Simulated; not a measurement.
# Second-order quadrupolar lines: ⁷⁵As in NaAsF₆

NaAsF₆ (space group R3̄, No. 148). The field gradients at the nuclei come from a PBEsol calculation by the program. ⁷⁵As has spin 3/2. Drawn is its central transition under fast spinning, to second order in the quadrupolar coupling, with 0.62 ppm of broadening; dotted lines mark the isotropic shift.

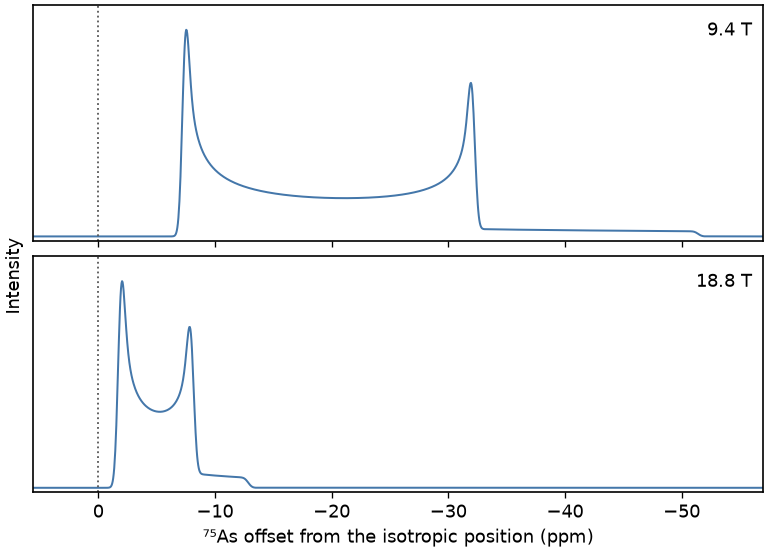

| site | neighbours | atoms in the computed cell | C_Q (MHz) | η |
| --- | --- | --- | --- | --- |
| As | six F at 1.76 Å | 1 | 1.97 | 0.00 |

The steps and horns of the line aren't separate sites; they belong to crystallites turned differently against the field. The second-order effect pulls the line to the right of its isotropic position, the centre of gravity of As by 20.6 ppm at 9.4 T and by 5.1 ppm at 18.8 T. In ppm it falls with the square of the field, so the width shrinks by the same factor, 4.0. The run says nothing on whether this crystal structure is the stable one.

Measured cost: 1.6 s on 4 threads of Arm Neoverse V2, shared host (SCF and fields at the nuclei, PBEsol, NaAsF6, 8 atoms, k-mesh 4×4×4, cutoff 420 eV).
